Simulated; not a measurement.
# S_i (4-fold void) (0) in a 54-atom cell of ZnS (F-43m)

Wanted: the geometry of S_i (4-fold void) at charge 0 in ZnS (F-43m), and the states that it brings. We take a cell of 54 host atoms with 1 S put in.

Calculated with an electronic-structure code; plane-wave PAW DFT, r2SCAN; relaxation and single points of a defect supercell.

**1. The starting structure**

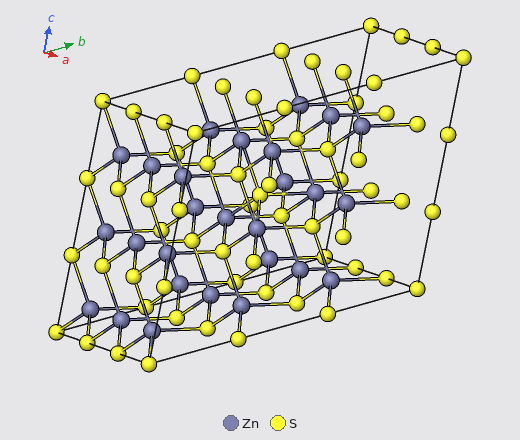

The cell as given, slightly off an axis (zinc blue, sulfur yellow). Bonds to atoms that aren't drawn are left out. Some periodic images of atoms are drawn too.

The cell holds 55 atoms: 27 Zn and 28 S. Its edges and angles: a = 11.435 Å, b = 11.435 Å, c = 11.435 Å, α = 60.0°, β = 60.0°, γ = 60.0°. It derives from ZnS (space group F-43m). Nearest the centre at fractional (0.083, 0.750, 0.750): S55 at 0.00 Å, Zn17 at 2.33 Å, Zn13 at 2.33 Å, Zn5 at 2.33 Å, Zn35 at 2.33 Å, S52 at 2.70 Å, S48 at 2.70 Å, S54 at 2.70 Å.

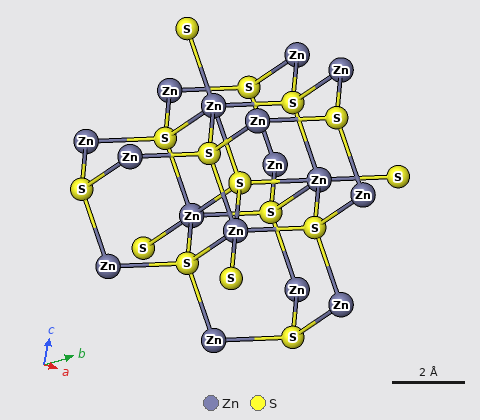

The atoms within 5 Å of the centre.

The host's dielectric constants go in as inputs: 6.09 for the electrons alone, 9.21 with the ions, computed on the host (DFPT, PBEsol, on the r2SCAN cell), and a cell off the functional's own equilibrium shifts the ionic part.

The cell's shortest repeat is 11.4 Å.

**2. Geometry, r2SCAN**

Random displacements of about 0.05 Å break the site symmetry at the start, so that the relaxation can reach a distorted minimum if there is one. Forces are taken at one point at (¼, ¼, ¼).

q0.relax/input.yaml

```yaml
crystal:
  lattice:
    - [0.0, 8.08548368, 8.08548368]
    - [8.08548368, 0.0, 8.08548368]
    - [8.08548368, 8.08548368, 0.0]
  atoms:
    - { symbol: Zn, position: [0.0, 0.0, 0.0] }
    - { symbol: S, position: [0.25, 0.25, 0.25] }
    - { symbol: Zn, position: [0.0, 0.0, 0.33333333] }
    - { symbol: S, position: [0.25, 0.25, 0.58333333] }
    - { symbol: Zn, position: [0.0, 0.0, 0.66666667] }
    - { symbol: S, position: [0.25, 0.25, 0.91666667] }
    - { symbol: Zn, position: [0.0, 0.33333333, 0.0] }
    - { symbol: S, position: [0.25, 0.58333333, 0.25] }
    - { symbol: Zn, position: [0.0, 0.33333333, 0.33333333] }
    - { symbol: S, position: [0.25, 0.58333333, 0.58333333] }
    - { symbol: Zn, position: [0.0, 0.33333333, 0.66666667] }
    - { symbol: S, position: [0.25, 0.58333333, 0.91666667] }
    - { symbol: Zn, position: [0.0, 0.66666667, 0.0] }
    - { symbol: S, position: [0.25, 0.91666667, 0.25] }
    - { symbol: Zn, position: [0.0, 0.66666667, 0.33333333] }
    - { symbol: S, position: [0.25, 0.91666667, 0.58333333] }
    - { symbol: Zn, position: [0.0, 0.66666667, 0.66666667] }
    - { symbol: S, position: [0.25, 0.91666667, 0.91666667] }
    - { symbol: Zn, position: [0.33333333, 0.0, 0.0] }
    - { symbol: S, position: [0.58333333, 0.25, 0.25] }
    - { symbol: Zn, position: [0.33333333, 0.0, 0.33333333] }
    - { symbol: S, position: [0.58333333, 0.25, 0.58333333] }
    - { symbol: Zn, position: [0.33333333, 0.0, 0.66666667] }
    - { symbol: S, position: [0.58333333, 0.25, 0.91666667] }
    - { symbol: Zn, position: [0.33333333, 0.33333333, 0.0] }
    - { symbol: S, position: [0.58333333, 0.58333333, 0.25] }
    - { symbol: Zn, position: [0.33333333, 0.33333333, 0.33333333] }
    - { symbol: S, position: [0.58333333, 0.58333333, 0.58333333] }
    - { symbol: Zn, position: [0.33333333, 0.33333333, 0.66666667] }
    - { symbol: S, position: [0.58333333, 0.58333333, 0.91666667] }
    - { symbol: Zn, position: [0.33333333, 0.66666667, 0.0] }
    - { symbol: S, position: [0.58333333, 0.91666667, 0.25] }
    - { symbol: Zn, position: [0.33333333, 0.66666667, 0.33333333] }
    - { symbol: S, position: [0.58333333, 0.91666667, 0.58333333] }
    - { symbol: Zn, position: [0.33333333, 0.66666667, 0.66666667] }
    - { symbol: S, position: [0.58333333, 0.91666667, 0.91666667] }
    - { symbol: Zn, position: [0.66666667, 0.0, 0.0] }
    - { symbol: S, position: [0.91666667, 0.25, 0.25] }
    - { symbol: Zn, position: [0.66666667, 0.0, 0.33333333] }
    - { symbol: S, position: [0.91666667, 0.25, 0.58333333] }
    - { symbol: Zn, position: [0.66666667, 0.0, 0.66666667] }
    - { symbol: S, position: [0.91666667, 0.25, 0.91666667] }
    - { symbol: Zn, position: [0.66666667, 0.33333333, 0.0] }
    - { symbol: S, position: [0.91666667, 0.58333333, 0.25] }
    - { symbol: Zn, position: [0.66666667, 0.33333333, 0.33333333] }
    - { symbol: S, position: [0.91666667, 0.58333333, 0.58333333] }
    - { symbol: Zn, position: [0.66666667, 0.33333333, 0.66666667] }
    - { symbol: S, position: [0.91666667, 0.58333333, 0.91666667] }
    - { symbol: Zn, position: [0.66666667, 0.66666667, 0.0] }
    - { symbol: S, position: [0.91666667, 0.91666667, 0.25] }
    - { symbol: Zn, position: [0.66666667, 0.66666667, 0.33333333] }
    - { symbol: S, position: [0.91666667, 0.91666667, 0.58333333] }
    - { symbol: Zn, position: [0.66666667, 0.66666667, 0.66666667] }
    - { symbol: S, position: [0.91666667, 0.91666667, 0.91666667] }
    - { symbol: S, position: [0.083333, 0.75, 0.75] }
  host:
    repeats: [3, 3, 3]
    atoms:
      - { symbol: Zn, position: [0.0, 0.0, 0.0] }
      - { symbol: S, position: [0.75, 0.75, 0.75] }
basis:
  ecutwfc: 500
  xc_grid: 2
hamiltonian:
  xc: r2scan
  pseudopotentials: { kind: paw, paw: { folder: soft_1 } }
kpoints:
  mp_grid: { grid: [1, 1, 1], shift: [0.25, 0.25, 0.25] }
scf:
  occupations: { method: fixed }
  max_iter: 60
output:
  forces: true
  charged_corrections:
    epsilon: 6.09
    static_epsilon: 9.21
    defect_position: [0.083333, 0.75, 0.75]
relax:
  f_tol: 0.02
  max_steps: 80
  random_displacement: { amplitude: 0.05, seed: 9228 }
checkpoint:
  write: "../q0.relax.run"
  compress: false
  write_wavefunctions: true
  write_every: 100000
```

The run is started by

```bash
$ dft run input.yaml --threads 8 --pin off --max-ram 15073MiB --backend cpu --events-out ev --progress --plain --runs-dir out
```

Numbers of over 12 decimals in the logs are rounded to 6 here.

The program printed:

```text
[... repeated set-up lines and file paths are left out, and long positions are rounded to six places ...]
Engine: dft, aarch64-unknown-linux-gnu
Pseudopotentials: kind: paw
Pseudopotential: Zn, paw, valence charge 12, recommended cutoff 500 eV (meta_gga), soft_1/Zn.paw
Pseudopotential: S, paw, valence charge 6, recommended cutoff 500 eV (meta_gga), soft_1/S.paw
Functional definition: r2SCAN
  parameter k0 = 0.174
  parameter k1 = 0.065
  parameter a1 = 4.9479
  exchange = r2scan_x(k0 = k0, k1 = k1, a1 = a1)
  correlation = r2scan_c
Crystal: 55 atoms, lattice volume = 1057.178 Å³
Basis set: ecut = 500 eV, 26813 PW (Γ), exchange–correlation on 180×180×180 points (8 copies of the dense FFT grid, shifted against one another)
Bands: 301, of which v1, the nominal top of the filled ones, is band 246 counted from 1 (245 counted from 0)
Symmetry: 1 space group operations
k-points: 1
Non-local potential: Zn, projectors of the file, l = 0: 2, l = 1: 2, l = 2: 3, l = 3: 1
Non-local potential: S, projectors of the file, l = 0: 2, l = 1: 2, l = 2: 1
PAW form: soft (Blöchl's): semilocal exchange-correlation on the pseudo side does not see the compensation charge
PAW frozen core: Zn, regenerated for the run's functional (the file was generated under x = pbe(κ = 0.804, μ = 0.219515), c = pbe(β = 0.066725))
PAW frozen core: S, regenerated for the run's functional (the file was generated under x = pbe(κ = 0.804, μ = 0.219515), c = pbe(β = 0.066725))
PAW one-centre angular grid: Zn, 590 points (default); XC on 160 Gauss nodes
PAW one-centre angular grid: S, 302 points (default); XC on 160 Gauss nodes
Initial density: superposition of atomic densities (chi_scale 0.1, normalization cell, long waves kept (reshape's long-wave potential 0.16 eV rms))
Initial wavefunctions: pseudopotential atomic-orbital guess
Functional: x = r2scan, c = r2scan; τ floored in thin density (d = 2e-4 eV/Å³)
SCF iter   1: F=—  HF=-115201.400557 eV  |F-HF|=—  |Δ(HF+E_count)|=         —  Δρ=5.46e-2  dr2=1.88e1  dr2_τ=4.38e-1  ethr=3.10e-3  ⟨swp⟩=5.0  Hψ=1098  notcnv=0  defer=53
preconditioner: auto → Resta (q_TF=auto, 2.402 Å⁻¹)  ε∞=5.5  [insulator: Δε(μ)=0.080 eV  Ē_g=11.923 eV  n_scr=258 (ndim 8)  ℏωp=25.3 eV  f_vac=0.000  ε∞_Penn≈5.5]
SCF iter   2: F=—  HF=-115199.534295 eV  |F-HF|=—  |Δ(HF+E_count)|=    1.87e0  Δρ=2.14e-2  dr2=4.50e0  dr2_τ=9.28e-2  ethr=3.10e-3  ⟨swp⟩=3.0  Hψ=549  notcnv=0  defer=53
SCF iter   3: F=—  HF=-115199.616393 eV  |F-HF|=—  |Δ(HF+E_count)|=   8.21e-2  Δρ=1.62e-2  dr2=2.54e0  dr2_τ=5.99e-2  ethr=9.15e-4  ⟨swp⟩=3.0  Hψ=549  notcnv=0  defer=53
SCF iter   4: F=—  HF=-115199.571135 eV  |F-HF|=—  |Δ(HF+E_count)|=   4.53e-2  Δρ=9.64e-3  dr2=1.19e0  dr2_τ=3.13e-2  ethr=5.16e-4  ⟨swp⟩=3.0  Hψ=471  notcnv=0  defer=53
SCF iter   5: F=—  HF=-115199.572118 eV  |F-HF|=—  |Δ(HF+E_count)|=   9.83e-4  Δρ=8.79e-3  dr2=9.86e-1  dr2_τ=2.15e-2  ethr=2.41e-4  ⟨swp⟩=3.0  Hψ=470  notcnv=0  defer=53
SCF iter   6: F=—  HF=-115199.543752 eV  |F-HF|=—  |Δ(HF+E_count)|=   2.84e-2  Δρ=7.31e-3  dr2=6.40e-1  dr2_τ=4.18e-3  ethr=2.00e-4  ⟨swp⟩=2.0  Hψ=251  notcnv=0  defer=53
SCF iter   7: F=—  HF=-115199.588916 eV  |F-HF|=—  |Δ(HF+E_count)|=   4.52e-2  Δρ=9.50e-3  dr2=1.33e0  dr2_τ=2.34e-2  ethr=1.30e-4  ⟨swp⟩=2.0  Hψ=330  notcnv=0  defer=53
SCF iter   8: F=—  HF=-115199.585623 eV  |F-HF|=—  |Δ(HF+E_count)|=   3.29e-3  Δρ=9.25e-3  dr2=1.17e0  dr2_τ=6.65e-3  ethr=1.30e-4  ⟨swp⟩=2.0  Hψ=251  notcnv=0  defer=53
SCF iter   9: F=—  HF=-115199.540487 eV  |F-HF|=—  |Δ(HF+E_count)|=   4.51e-2  Δρ=7.92e-3  dr2=8.41e-1  dr2_τ=8.07e-3  ethr=1.30e-4  ⟨swp⟩=2.0  Hψ=251  notcnv=0  defer=51
SCF iter  10: F=—  HF=-115199.566716 eV  |F-HF|=—  |Δ(HF+E_count)|=   2.62e-2  Δρ=7.44e-3  dr2=6.94e-1  dr2_τ=1.24e-2  ethr=1.30e-4  ⟨swp⟩=2.0  Hψ=251  notcnv=0  defer=51
SCF iter  11: F=—  HF=-115199.562596 eV  |F-HF|=—  |Δ(HF+E_count)|=   4.12e-3  Δρ=7.25e-3  dr2=6.67e-1  dr2_τ=3.89e-3  ethr=1.30e-4  ⟨swp⟩=2.0  Hψ=251  notcnv=0  defer=51
SCF iter  12: F=—  HF=-115199.537932 eV  |F-HF|=—  |Δ(HF+E_count)|=   2.47e-2  Δρ=6.52e-3  dr2=5.24e-1  dr2_τ=4.50e-3  ethr=1.30e-4  ⟨swp⟩=1.0  Hψ=250  notcnv=0  defer=51
SCF iter  13: F=—  HF=-115199.519897 eV  |F-HF|=—  |Δ(HF+E_count)|=   1.80e-2  Δρ=4.85e-3  dr2=2.94e-1  dr2_τ=4.91e-3  ethr=1.07e-4  ⟨swp⟩=1.0  Hψ=250  notcnv=0  defer=51
SCF iter  14: F=—  HF=-115199.518046 eV  |F-HF|=—  |Δ(HF+E_count)|=   1.85e-3  Δρ=1.93e-3  dr2=5.44e-2  dr2_τ=3.25e-4  ethr=5.98e-5  ⟨swp⟩=2.0  Hψ=251  notcnv=0  defer=51
SCF iter  15: F=—  HF=-115199.524842 eV  |F-HF|=—  |Δ(HF+E_count)|=   6.80e-3  Δρ=6.17e-3  dr2=4.85e-1  dr2_τ=7.66e-3  ethr=1.10e-5  ⟨swp⟩=2.0  Hψ=251  notcnv=0  defer=51  recentre
SCF iter  16: F=—  HF=-115199.518010 eV  |F-HF|=—  |Δ(HF+E_count)|=   6.83e-3  Δρ=2.82e-3  dr2=1.08e-1  dr2_τ=1.42e-3  ethr=1.10e-5  ⟨swp⟩=1.0  Hψ=250  notcnv=0  defer=51
SCF iter  17: F=—  HF=-115199.518420 eV  |F-HF|=—  |Δ(HF+E_count)|=   4.09e-4  Δρ=4.07e-3  dr2=2.18e-1  dr2_τ=3.31e-3  ethr=1.10e-5  ⟨swp⟩=2.0  Hψ=251  notcnv=0  defer=51
SCF iter  18: F=—  HF=-115199.518397 eV  |F-HF|=—  |Δ(HF+E_count)|=   2.27e-5  Δρ=4.67e-3  dr2=2.75e-1  dr2_τ=2.52e-3  ethr=1.10e-5  ⟨swp⟩=2.0  Hψ=251  notcnv=0  defer=51
SCF iter  19: F=—  HF=-115199.520613 eV  |F-HF|=—  |Δ(HF+E_count)|=   2.22e-3  Δρ=6.57e-3  dr2=5.63e-1  dr2_τ=9.42e-3  ethr=1.10e-5  ⟨swp⟩=1.0  Hψ=250  notcnv=0  defer=51
SCF iter  20: F=—  HF=-115199.521960 eV  |F-HF|=—  |Δ(HF+E_count)|=   1.35e-3  Δρ=6.97e-3  dr2=6.32e-1  dr2_τ=4.88e-3  ethr=1.10e-5  ⟨swp⟩=2.0  Hψ=251  notcnv=0  defer=51
SCF iter  21: F=—  HF=-115199.519747 eV  |F-HF|=—  |Δ(HF+E_count)|=   2.21e-3  Δρ=6.01e-3  dr2=4.72e-1  dr2_τ=4.68e-3  ethr=1.10e-5  ⟨swp⟩=2.0  Hψ=251  notcnv=0  defer=51
SCF iter  22: F=—  HF=-115199.518845 eV  |F-HF|=—  |Δ(HF+E_count)|=   9.02e-4  Δρ=5.19e-3  dr2=3.54e-1  dr2_τ=4.23e-3  ethr=1.10e-5  ⟨swp⟩=1.0  Hψ=250  notcnv=0  defer=51
SCF iter  23: F=—  HF=-115199.519094 eV  |F-HF|=—  |Δ(HF+E_count)|=   2.49e-4  Δρ=5.54e-3  dr2=4.03e-1  dr2_τ=5.35e-3  ethr=1.10e-5  ⟨swp⟩=1.0  Hψ=250  notcnv=0  defer=51
SCF iter  24: F=—  HF=-115199.518376 eV  |F-HF|=—  |Δ(HF+E_count)|=   7.18e-4  Δρ=4.53e-3  dr2=2.70e-1  dr2_τ=3.69e-3  ethr=1.10e-5  ⟨swp⟩=1.0  Hψ=250  notcnv=0  defer=51
SCF iter  25: F=—  HF=-115199.517813 eV  |F-HF|=—  |Δ(HF+E_count)|=   5.64e-4  Δρ=3.22e-3  dr2=1.37e-1  dr2_τ=1.90e-3  ethr=1.10e-5  ⟨swp⟩=1.0  Hψ=250  notcnv=0  defer=51
SCF iter  26: F=—  HF=-115199.518557 eV  |F-HF|=—  |Δ(HF+E_count)|=   7.44e-4  Δρ=4.93e-3  dr2=3.19e-1  dr2_τ=4.52e-3  ethr=1.10e-5  ⟨swp⟩=1.0  Hψ=250  notcnv=0  defer=51  recentre
[...]
relax step   9: F+E_penalty+E_count = -115202.94997551 eV  Δ(F+E_penalty+E_count) = -3.839e-1 eV  max|allowed force component| = 6.832e-1 eV/Å  Δτ_max = 0.1916 Å  (6 SCF iters, dr2 threshold 1.00e-4 eV, accepted)
relax step  10: F+E_penalty+E_count = -115203.19656697 eV  Δ(F+E_penalty+E_count) = -2.466e-1 eV  max|allowed force component| = 5.419e-1 eV/Å  Δτ_max = 0.1949 Å  (6 SCF iters, dr2 threshold 1.00e-4 eV, accepted)
relax step  11: F+E_penalty+E_count = -115203.46699902 eV  Δ(F+E_penalty+E_count) = -2.704e-1 eV  max|allowed force component| = 2.871e-1 eV/Å  Δτ_max = 0.2000 Å  (7 SCF iters, dr2 threshold 9.70e-5 eV, accepted)
relax step  12: F+E_penalty+E_count = -115203.68085159 eV  Δ(F+E_penalty+E_count) = -2.139e-1 eV  max|allowed force component| = 1.987e-1 eV/Å  Δτ_max = 0.1967 Å  (7 SCF iters, dr2 threshold 2.31e-5 eV, accepted)
relax step  13: F+E_penalty+E_count = -115203.83153566 eV  Δ(F+E_penalty+E_count) = -1.507e-1 eV  max|allowed force component| = 3.204e-1 eV/Å  Δτ_max = 0.2000 Å  (7 SCF iters, dr2 threshold 1.11e-5 eV, accepted)
relax step  14: F+E_penalty+E_count = -115203.96761173 eV  Δ(F+E_penalty+E_count) = -1.361e-1 eV  max|allowed force component| = 2.791e-1 eV/Å  Δτ_max = 0.1949 Å  (6 SCF iters, dr2 threshold 4.92e-5 eV, accepted)
relax step  15: F+E_penalty+E_count = -115204.06838551 eV  Δ(F+E_penalty+E_count) = -1.008e-1 eV  max|allowed force component| = 3.373e-1 eV/Å  Δτ_max = 0.1909 Å  (6 SCF iters, dr2 threshold 5.91e-5 eV, accepted)
relax step  16: F+E_penalty+E_count = -115204.07134099 eV  Δ(F+E_penalty+E_count) = -2.955e-3 eV  max|allowed force component| = 6.902e-1 eV/Å  Δτ_max = 0.2000 Å  (7 SCF iters, dr2 threshold 8.63e-5 eV, accepted)
relax step  17: F+E_penalty+E_count = -115204.11032039 eV  Δ(F+E_penalty+E_count) = -3.898e-2 eV  max|allowed force component| = 9.986e-2 eV/Å  Δτ_max = 0.0621 Å  (6 SCF iters, dr2 threshold 1.00e-4 eV, accepted)
relax step  18: F+E_penalty+E_count = -115204.11195265 eV  Δ(F+E_penalty+E_count) = -1.632e-3 eV  max|allowed force component| = 5.253e-2 eV/Å  Δτ_max = 0.0190 Å  (6 SCF iters, dr2 threshold 6.23e-7 eV, accepted)
relax step  19: F+E_penalty+E_count = -115204.11324788 eV  Δ(F+E_penalty+E_count) = -1.295e-3 eV  max|allowed force component| = 2.953e-2 eV/Å  Δτ_max = 0.0117 Å  (7 SCF iters, accepted)
SCF iter   1: F=—  HF=-115204.112038 eV  |F-HF|=—  |Δ(HF+E_count)|=         —  Δρ=2.26e-4  dr2=3.53e-4  dr2_τ=1.02e-3  ethr=5.15e-7  ⟨swp⟩=5.0  Hψ=928  notcnv=0  defer=53
SCF iter   2: F=—  HF=-115204.112832 eV  |F-HF|=—  |Δ(HF+E_count)|=   7.94e-4  Δρ=1.27e-4  dr2=9.13e-5  dr2_τ=3.44e-6  ethr=7.17e-8  ⟨swp⟩=2.0  Hψ=574  notcnv=0  defer=53
SCF iter   3: F=—  HF=-115204.113491 eV  |F-HF|=—  |Δ(HF+E_count)|=   6.59e-4  Δρ=3.50e-5  dr2=9.88e-6  dr2_τ=4.61e-7  ethr=1.86e-8  ⟨swp⟩=2.0  Hψ=499  notcnv=0  defer=48
SCF iter   4: F=—  HF=-115204.113493 eV  |F-HF|=—  |Δ(HF+E_count)|=   2.43e-6  Δρ=2.26e-5  dr2=3.22e-6  dr2_τ=4.77e-8  ethr=2.01e-9  ⟨swp⟩=2.0  Hψ=499  notcnv=0  defer=50
SCF iter   5: F=—  HF=-115204.113492 eV  |F-HF|=—  |Δ(HF+E_count)|=   1.27e-6  Δρ=5.53e-6  dr2=4.46e-7  dr2_τ=9.05e-9  ethr=6.55e-10  ⟨swp⟩=2.0  Hψ=472  notcnv=0  defer=50
SCF iter   6: F=-115204.113492 eV  HF=-115204.113492 eV  |F-HF|=4.98e-9  |Δ(HF+E_count)|=   9.02e-8  Δρ=1.61e-6  dr2=3.73e-8  dr2_τ=1.16e-9  ethr=2.03e-11  ⟨swp⟩=5.0  Hψ=1262  notcnv=0
SCF 20 converged in 6 iterations: F = -115204.113492 eV  dr2 = 3.73e-8
relax step  20: F+E_penalty+E_count = -115204.11349192 eV  Δ(F+E_penalty+E_count) = -2.440e-4 eV  max|allowed force component| = 1.638e-2 eV/Å  Δτ_max = 0.0069 Å  (6 SCF iters, accepted)
NSCF: frozen V_eff on 1 k-points
the band table was solved once a step of the walk had ended and its energy, with any forces and stress, was formed, with the checks that follow a solve (1321 applications of the Hamiltonian). They found nothing against the state; [...]
iter 1 solved again at ethr=7.60e-12 eV; its pass at ethr=3.10e-3 eV (dr2=3.74e-8 eV) is discarded
SCF iter   1: F=—  HF=-115204.113492 eV  |F-HF|=—  |Δ(HF+E_count)|=         —  Δρ=1.61e-6  dr2=3.73e-8  dr2_τ=1.16e-9  ethr=7.60e-12  ⟨swp⟩=1.0  Hψ=839  notcnv=0
SCF iter   2: F=-115204.113492 eV  HF=-115204.113492 eV  |F-HF|=2.92e-9  |Δ(HF+E_count)|=   7.31e-9  Δρ=1.06e-6  dr2=1.84e-8  dr2_τ=2.20e-10  ethr=7.59e-12  ⟨swp⟩=4.0  Hψ=799  notcnv=0
SCF 21 converged in 2 iterations: F = -115204.113492 eV  dr2 = 1.84e-8
NSCF: frozen V_eff on 1 k-points
the band table was solved once a step of the walk had ended and its energy, with any forces and stress, was formed, with the checks that follow a solve (918 applications of the Hamiltonian). They found nothing against the state; [...]
SCF converged after 2 iterations
Free energy (F): -115204.113492 eV
Harris-Foulkes:  -115204.113492 eV  (|F-HF|=2.92e-9)
Internal energy: -115204.113492 eV  (E = F + TS)
E sigma→0 (E₀):  -115204.113492 eV
Fermi energy:    6.194859 eV
--- Per-component energies (eV) ---
  E_band       = 46.643632
  E_kinetic    = 6929.937902
  E_local      = -61227.980500  (includes V_loc(G=0)·N_el)
  E_nonlocal   = 23277.545198
  E_hartree    = 23418.347520
  E_xc         = -4248.108040
  E_vxc        = -3892.265054  (∫ρ·V_xc dr)
  E_paw        = -69019.309768  (= ΣΔE_a)
  E_vpaw       = -12065.824716  (= ΣTr[D̂ρ^β])
  E_aug_tail   = 0.001903  (compensation charges beyond the density's cutoff)
  E_vtau       = 188.533756  (kinetic-family band-sum trace: ∫τ·v_τ [+ j·A + Jᵃ·Aᵃ] dr)
  E_ewald      = -34326.543584
  E_core_change = -8.004123  (= ΣΔE_core)
  E_smearing   = -0.000000  (= −TS)
  E_closure    = -0.000000  (closes the sum)
  Σ components = -115204.113492   (vs F -115204.113492, Δ=0.00e0)
--- Forces (eV/Å), atoms counted from 1 ---
  atom   1  Zn     0.00344491     0.00276392     0.00419709
  atom   2  S      0.00128607     0.00244464     0.00126166
  [... 2 atoms left out ...]
  atom   5  Zn    -0.00181487    -0.00498352    -0.00416495
  [... 4 atoms left out ...]
  atom  10  S      0.00253440    -0.00137253     0.00116544
  [... 2 atoms left out ...]
  atom  13  Zn     0.00199211     0.00028609    -0.01040707
  [... 2 atoms left out ...]
  atom  16  S     -0.00277391     0.00326832     0.00222124
  atom  17  Zn    -0.00085283    -0.00071206    -0.00085239
  [... 17 atoms left out ...]
  atom  35  Zn    -0.00389763     0.00232267    -0.00224520
  [... 12 atoms left out ...]
  atom  48  S     -0.00007454    -0.00045631     0.00208735
  [... 3 atoms left out ...]
  atom  52  S      0.00240689     0.00529604    -0.00076993
  [... 1 atom left out ...]
  atom  54  S      0.01570844     0.01242531    -0.01562253
  atom  55  S     -0.01433889    -0.01639988     0.00885369
  max |Σ_I F_I| component: 4.73e-4 eV/Å
--- Band table (eV) ---
  k-point 0: bands = ["-9.0938", "-7.8691", "-7.5160", "-7.3754", [... 293 left out ...] "12.9960", "13.0431", "13.0879", "13.1030"]
--- Relaxed structure (20 steps of the walk, 20 accepted, 0 SCFs on fresh bases) ---
  F+E_penalty+E_count = -115204.11349192 eV   max|allowed force component| = 1.638e-2 eV/Å
  atoms:
    - { symbol: Zn, position: [-0.004729, 0.004823, 0.017887] }
    - { symbol: S, position: [0.252757, 0.246912, 0.246782] }
    [... 2 atoms left out ...]
    - { symbol: Zn, position: [0.009923, 0.010680, 0.626213] }
    [... 4 atoms left out ...]
    - { symbol: S, position: [0.253244, 0.580210, 0.579984] }
    [... 2 atoms left out ...]
    - { symbol: Zn, position: [0.024784, 0.641247, -0.012667] }
    [... 2 atoms left out ...]
    - { symbol: S, position: [0.262512, 0.910167, 0.572259] }
    - { symbol: Zn, position: [0.003438, 0.663605, 0.661192] }
    [... 17 atoms left out ...]
    - { symbol: Zn, position: [0.342833, 0.659585, 0.659943] }
    [... 12 atoms left out ...]
    - { symbol: S, position: [0.919016, 0.579329, 0.911267] }
    [... 3 atoms left out ...]
    - { symbol: S, position: [0.913924, 0.913717, 0.578730] }
    [... 1 atom left out ...]
    - { symbol: S, position: [0.848635, 0.913134, 1.021331] }
    - { symbol: S, position: [0.027536, 0.876548, 0.844322] }
```

Elapsed: 6.8 min, on 8 threads of Arm Neoverse V2, shared host; peak memory 3 GiB; 42 min of CPU time.

(Part 1 of 2 ends here.)

[Logs are printed without paths, hosts, clocks, repeated set-up lines and the standing remarks that a program may print on its own settings, such as how far it seeks lower states.]

[Hosts, paths, dates, database ids (printed as entryN), source tags and the programs' standing remarks are cut or masked in the printed files.]

[A defect's name tells the site on which it was built; relaxed atoms can leave that site.]

[For some hosts the program warned that the k-mesh of the response run may be too coarse for force constants and the static dielectric constant; such warnings are not shown here.]
